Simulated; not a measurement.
## ZnInGaO4 (charge −0.1): single-point calculation

The run: single-point calculation of ZnInGaO4 (R3m, 7 atoms in the cell, total charge −0.1). Method and program: DFT PBE, scalar-relativistic, plane waves, PAW, no spin polarisation.

The structure derives from a Materials Project entry.

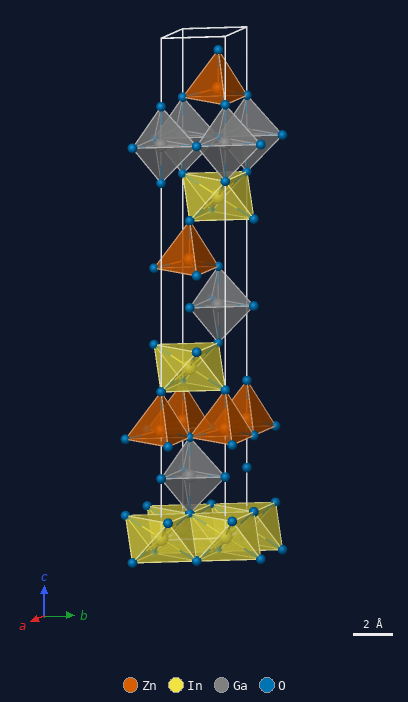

Figure 1. The input geometry (polyhedral view of the cell 3 times as large as that of the calculation, set on its symmetry axes, seen slightly off an axis; polyhedra are completed across the faces of the cell).

**Input file**
```yaml
crystal:
  lattice:
    - [-1.6803268679, 2.9104115085, 0.0]
    - [-3.3606537358, 0.0, 0.0]
    - [-1.6803268679, 0.9701371695, 8.713405462]
  atoms:
    - { symbol: Zn, position: [0.781618, 0.781618, 0.655146] }
    - { symbol: In, position: [0.997232, 0.997232, 0.008304] }
    - { symbol: Ga, position: [0.212966, 0.212966, 0.361102] }
    - { symbol: O, position: [0.704857, 0.704857, 0.885429] }
    - { symbol: O, position: [0.288642, 0.288642, 0.134074] }
    - { symbol: O, position: [0.878283, 0.878283, 0.365151] }
    - { symbol: O, position: [0.136401, 0.136401, 0.590797] }
total_charge: -0.1
basis:
  ecutwfc: 500
  fft_grid_basis: typed
kpoints:
  mp_grid: { grid: [9, 9, 10] }
hamiltonian:
  xc: pbe
  pseudopotentials: { kind: paw }
scf:
  occupations: { method: gaussian, width: 0.05 }
output:
  forces: true
  stress: true
  eigenvalues: true
  bader: true
  write_density: true
  volumetric_format: npy
```

Machine: 2 threads of Intel Xeon @ 2.50GHz (Skylake/Cascade Lake), 32 GiB of memory available, shared host.

Run as:
```bash
dft run input.yaml --threads 2 --pin off --max-ram 4096MiB --backend cpu --events-out ev --progress --plain --runs-dir out
```

**What the program printed**
```
Warning: crystal.symmetry: narrowed to the stabiliser of the k-point mesh — unitary ops 6 → 2; excluded 4 operations that carry a point of the 9×9×10 mesh (shift [0, 0, 0]) off the mesh (the run samples exactly the mesh kpoints.mp_grid names, as under crystal.symmetry.detect: false, and its converged state has the mesh's symmetry, not the crystal's; ε∞, the Born charges and the force constants of a linear response (`dielectric:` by the response, `phonons.method: dfpt`) are averaged over those of the crystal's operations that the state keeps within a tolerance, where `mesh_tensors`, `unaveraged_element` or `gamma_mean_max_change_ev_ang2` stands beside them; a row that `dielectric.field_direction` solves alone is averaged likewise, with nothing beside; a Γ-centred mesh of equal divisions is mapped onto itself by every operation and keeps the whole group, as does a half-shifted one under kpoints.further_shifts: images)
Engine: dft, x86_64-unknown-linux-gnu
Pseudopotentials: kind: paw
Pseudopotential: Zn, paw, valence charge 12, recommended cutoff 420 eV (normal), Zn.paw
Pseudopotential: In, paw, valence charge 13, recommended cutoff 420 eV (normal), In.paw
Pseudopotential: Ga, paw, valence charge 13, recommended cutoff 420 eV (normal), Ga.paw
Pseudopotential: O, paw, valence charge 6, recommended cutoff 420 eV (normal), O.paw
Functional definition: PBE
  parameter kappa = 0.804
  parameter beta = 0.06672455060314922
  exchange = pbe_x(kappa = kappa, mu = beta*pi^2/3)
  correlation = pbe_c(beta = beta)
Crystal: 7 atoms, lattice volume = 85.225 Å³
Basis set: ecut = 500 eV, 2179 PW (Γ), exchange–correlation on 50×50×144 points (8 copies of the dense FFT grid, shifted against one another)
Bands: 39, of which v1, the nominal top of the filled ones, is band 31 counted from 1 (30 counted from 0)
Symmetry: 2 space group operations
k-points: 230 of 810 (time reversal used)
Non-local potential: Zn, projectors of the file, l = 0: 2, l = 1: 2, l = 2: 3, l = 3: 1
Non-local potential: In, projectors of the file, l = 0: 2, l = 1: 2, l = 2: 2, l = 3: 2
Non-local potential: Ga, projectors of the file, l = 0: 2, l = 1: 2, l = 2: 3, l = 3: 1
Non-local potential: O, projectors of the file, l = 0: 2, l = 1: 2, l = 2: 1
PAW form: soft (Blöchl's): semilocal exchange-correlation on the pseudo side does not see the compensation charge
PAW one-centre angular grid: Zn, 590 points (default); XC on 64 Gauss nodes
PAW one-centre angular grid: In, 590 points (default); XC on 64 Gauss nodes
PAW one-centre angular grid: Ga, 590 points (default); XC on 64 Gauss nodes
PAW one-centre angular grid: O, 110 points (default); XC on 64 Gauss nodes
Initial density: superposition of atomic densities (neutral atoms scaled as one to the charged cell's electrons: chi_scale 0, normalization atom), corrected by the library's trained network
Initial wavefunctions: pseudopotential atomic-orbital guess
Functional: x = pbe(κ = 0.804, μ = 0.2195149727645171), c = pbe(β = 0.06672455060314922)
SCF iter   1: F=—  HF=-14970.145949 eV  |F-HF|=—  |Δ(HF+E_count)|=         —  Δρ=6.80e-3  dr2=2.43e-2  ethr=1.77e-3  ⟨swp⟩=6.0  Hψ=34692  notcnv=0  defer=26
preconditioner: auto → LDOS  [metal: Δε(μ)=0.029 eV  Ē_g=15.741 eV  σ=0.050 eV  W_gap=0.29  n_scr=30 (ndim 8)  ℏωp=31.7 eV  f_vac=0.049  D(μ)=0.26/eV (n_scr^D=2)  β→1.0]
SCF iter   2: F=—  HF=-14970.152354 eV  |F-HF|=—  |Δ(HF+E_count)|=   6.40e-3  Δρ=7.38e-3  dr2=2.71e-2  ethr=3.91e-5  ⟨swp⟩=2.0  Hψ=19282  notcnv=0  defer=498
SCF iter   3: F=—  HF=-14970.139658 eV  |F-HF|=—  |Δ(HF+E_count)|=   1.27e-2  Δρ=1.84e-3  dr2=1.88e-3  ethr=3.91e-5  ⟨swp⟩=2.0  Hψ=16024  notcnv=0  defer=498
SCF iter   4: F=—  HF=-14970.138257 eV  |F-HF|=—  |Δ(HF+E_count)|=   1.40e-3  Δρ=3.29e-4  dr2=7.46e-5  ethr=3.02e-6  ⟨swp⟩=2.0  Hψ=15016  notcnv=0  defer=496
SCF iter   5: F=—  HF=-14970.138235 eV  |F-HF|=—  |Δ(HF+E_count)|=   2.22e-5  Δρ=1.49e-4  dr2=1.23e-5  ethr=1.20e-7  ⟨swp⟩=2.0  Hψ=14989  notcnv=0  defer=496
SCF iter   6: F=—  HF=-14970.138238 eV  |F-HF|=—  |Δ(HF+E_count)|=   3.20e-6  Δρ=1.05e-4  dr2=8.30e-6  ethr=1.98e-8  ⟨swp⟩=2.0  Hψ=15001  notcnv=0  defer=496
SCF iter   7: F=—  HF=-14970.138237 eV  |F-HF|=—  |Δ(HF+E_count)|=   1.82e-6  Δρ=1.93e-5  dr2=3.22e-7  ethr=1.34e-8  ⟨swp⟩=2.0  Hψ=13872  notcnv=0  defer=496
SCF iter   8: F=-14970.138237 eV  HF=-14970.138237 eV  |F-HF|=2.29e-9  |Δ(HF+E_count)|=   7.02e-8  Δρ=4.18e-6  dr2=1.05e-8  ethr=1.61e-10  ⟨swp⟩=9.3  Hψ=37786  notcnv=0
SCF 1 converged in 8 iterations: F = -14970.138237 eV  dr2 = 1.05e-8
  greatest PAW one-centre occupation: 0.997 electrons in one spin orbital (limit 2), on the Ga atom at site 2 (counted from 0), in its partial waves of l = 2
SCF converged after 8 iterations
Free energy (F): -14970.138237 eV
Harris-Foulkes:  -14970.138237 eV  (|F-HF|=2.29e-9)
Internal energy: -14970.137920 eV  (E = F + TS)
E sigma→0 (E₀):  -14970.138078 eV
Entropy (-TS):   -0.000316 eV (-0.045 meV/atom)
Fermi energy:    10.050303 eV
--- Per-component energies (eV) ---
  E_band       = -9.631820
  E_kinetic    = 1191.496238
  E_local      = -5939.403383  (includes V_loc(G=0)·N_el)
  E_nonlocal   = 1617.621557
  E_hartree    = 2495.071872
  E_xc         = -712.489067
  E_vxc        = -581.298038  (∫ρ·V_xc dr)
  E_paw        = -8624.551294  (= ΣΔE_a)
  E_vpaw       = -1288.195214  (= ΣTr[D̂ρ^β])
  E_aug_tail   = 0.003927  (compensation charges beyond the density's cutoff)
  E_ewald      = -4997.887771
  E_smearing   = -0.000316  (= −TS)
  E_closure    = -0.000000  (closes the sum)
  E_deformation_potential = -1.580779  (in the stress; not in F)
  Σ components = -14970.138237   (vs F -14970.138237, Δ=0.00e0)
--- Forces (eV/Å), atoms counted from 1 ---
  atom   1  Zn    -0.00001161     0.00000671     0.06415671
  atom   2  In    -0.00000617     0.00000356     0.01048423
  atom   3  Ga    -0.00001403     0.00000810     0.01129601
  atom   4  O      0.00000465    -0.00000268    -0.02313779
  atom   5  O     -0.00002677     0.00001545    -0.01728351
  atom   6  O      0.00008467    -0.00004888    -0.05817339
  atom   7  O     -0.00003045     0.00001758     0.01266076
  max |Σ_I F_I| component: 3.04e-6 eV/Å
--- Stress (GPa, compression-positive) ---
        0.065807      -0.000140      -0.000731
       -0.000140       0.065646       0.000422
       -0.000731       0.000422       0.035312
  P = ⅓ Tr σ = 0.0556 GPa (0.556 kbar)
--- Band table (eV; the first three rows and the last of 230) ---
  k-point 0: bands = ["-10.6265", "-9.7372", "-9.1752", "-8.7664", "-5.5906", "-5.5906", "-5.2122", "-5.2122", "-4.9106", "-4.8760", "-4.8760", "-4.6300", "-4.5592", "-4.5592", "2.8372", "2.8601", "2.8601", "2.9446", "3.8370", "3.8370", "4.3105", "5.4209", "5.4210", "5.6128", "6.5228", "6.5228", "7.0715", "7.0715", "7.3053", "7.8063", "7.8063", "8.8702", "12.0133", "12.6685", "13.5567", "17.8885", "17.8885", "18.2566", "19.8592"]
  k-point 1: bands = ["-10.6248", "-9.7440", "-9.1711", "-8.7647", "-5.5906", "-5.5906", "-5.2122", "-5.2122", "-4.9154", "-4.8760", "-4.8760", "-4.6261", "-4.5592", "-4.5592", "2.7699", "2.8601", "2.8601", "3.0209", "3.8372", "3.8372", "4.3017", "5.4193", "5.4193", "5.6377", "6.5267", "6.5267", "7.0692", "7.0692", "7.2141", "7.8061", "7.8061", "8.9814", "11.8910", "12.7248", "13.5843", "17.8895", "17.8895", "18.2327", "19.8440"]
  k-point 2: bands = ["-10.6201", "-9.7611", "-9.1610", "-8.7602", "-5.5906", "-5.5906", "-5.2122", "-5.2122", "-4.9274", "-4.8760", "-4.8760", "-4.6165", "-4.5592", "-4.5591", "2.6834", "2.8601", "2.8601", "3.1320", "3.8376", "3.8376", "4.2781", "5.4151", "5.4151", "5.7108", "6.5369", "6.5369", "6.9984", "7.0631", "7.0631", "7.8057", "7.8057", "9.2570", "11.6111", "12.8176", "13.6556", "17.8919", "17.8919", "18.1704", "19.8063"]
  k-point 229: bands = ["-9.9184", "-9.3889", "-9.0090", "-8.8916", "-5.3790", "-5.3011", "-5.2315", "-5.1998", "-4.9051", "-4.7906", "-4.6706", "-4.5284", "-4.4037", "-3.8257", "1.1270", "2.6953", "3.0200", "3.1712", "3.2489", "3.7277", "3.9181", "4.0134", "4.1523", "4.5424", "5.0999", "5.5976", "5.6484", "6.4836", "6.8737", "7.1331", "7.5980", "13.2294", "13.8604", "14.6041", "15.1914", "16.0518", "16.6407", "17.8858", "18.8694"]
--- Bader charges: 7 sites ---
  site symbol  charge [e]  shift [e]
     0     Zn      1.2326     0.0093
     1     In      1.8134     0.0000
     2     Ga      1.8476     0.0110
     3      O     -1.2305     0.0025
     4      O     -1.2413     0.0019
     5      O     -1.2831     0.0070
     6      O     -1.2387     0.0088
  estimated error of the sums over rays = 4.1e-4 e
```

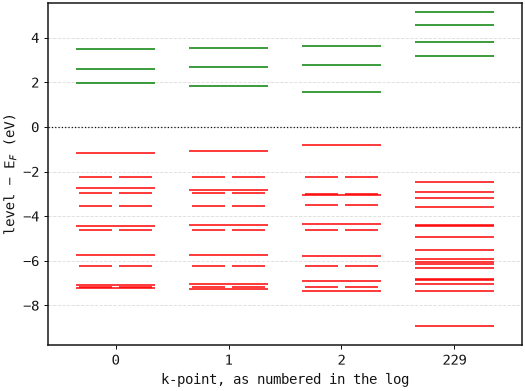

Figure 2. Kohn–Sham levels near the Fermi level (dotted) at the few k-points that the log prints; levels within 0.02 eV of each other stand side by side. The system is metallic on the full mesh.

**Summary**

- outcome: converged
- space group (tolerance 0.01 Å): R3m (160)
- electrons treated: 62.100
- free energy: −14970.1382 eV
- Fermi energy: 10.050 eV
- gap on the k-point mesh: none (metallic)
- pressure: 0.06 GPa
- largest force (length of the vector): 0.064 eV/Å
- wall time: 94 s (CPU time 3.1 min)
- peak memory: 0.97 GiB

**Notes**

Warnings of the run: the k-point mesh lowers the symmetry that the run can use.
